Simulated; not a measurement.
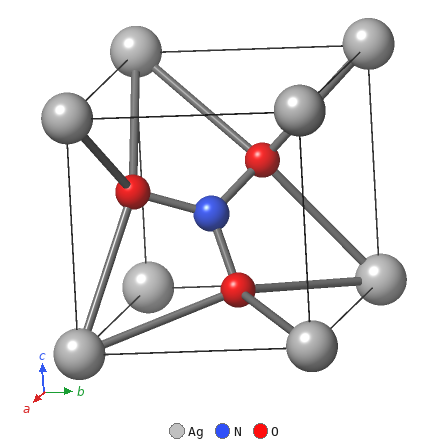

System: AgNO₃, space group R3m (No. 160). The picture shows the cell.

Input file:
```
crystal:
  lattice:
    - [2.5291444874, 1.4602022506, 2.6541125403]
    - [-2.5291444874, 1.4602022506, 2.6541125403]
    - [0.0, -2.9204045013, 2.6541125403]
  atoms:
    - { symbol: Ag, position: [0.0074213191, 0.0074213191, 0.0074213191] }
    - { symbol: "N", position: [0.4246704701, 0.4246704701, 0.4246704701] }
    - { symbol: O, position: [0.5653505774, 0.135807056, 0.5653505774] }
    - { symbol: O, position: [0.5653505774, 0.5653505774, 0.135807056] }
    - { symbol: O, position: [0.135807056, 0.5653505774, 0.5653505774] }
kpoints:
  mp_grid: { grid: [6, 6, 6] }
hamiltonian:
  xc: pbe
scf:
  occupations: { method: fixed }
dielectric: {}
```

Command:
```bash
dft run input.yaml --threads 2 --pin off --max-ram 29491MiB --backend cpu --events-out ev --progress --plain --runs-dir out
```

Calculation: Born effective charges by linear response at the zone centre, in units of the proton charge, Cartesian axes of the given cell; DFT, PBE, plane waves, PAW. Level: PBE, no spin polarisation.

periodic directions 3; potentials PAW; wave cutoff 420 eV; k mesh 6×6×6.

What does the calculation give for the mean Born effective charge of each atom? The cases: Ag; N; O 1; O 2; O 3.

The largest in size is that of N, 2.13 e, and the charges add up to 0.00 e. N is the most anisotropic: its diagonal components run from −0.08 to 3.24 e.

| atom | mean Born effective charge (e) | Born charge xx (e) | Born charge zz (e) |
| --- | --- | --- | --- |
| Ag | 1.43 | 1.610 | 1.064 |
| N | 2.13 | 3.241 | −0.082 |
| O 1 | −1.19 | −1.949 | −0.327 |
| O 2 | −1.19 | −0.952 | −0.327 |
| O 3 | −1.19 | −1.949 | −0.327 |

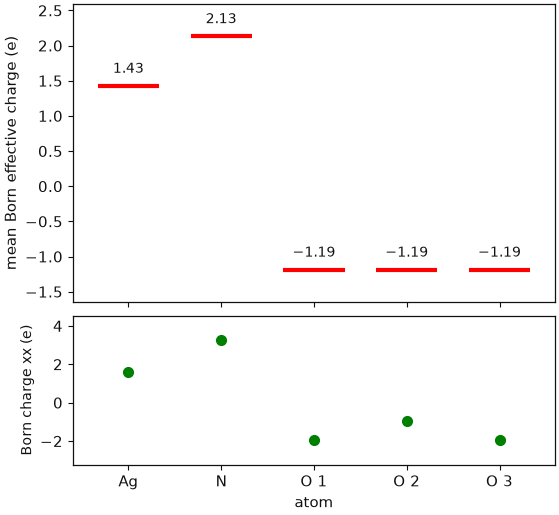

The run behind this (5 atoms in its input) took 50 s of wall time on 2 threads (processor not recorded). The program was a development build.
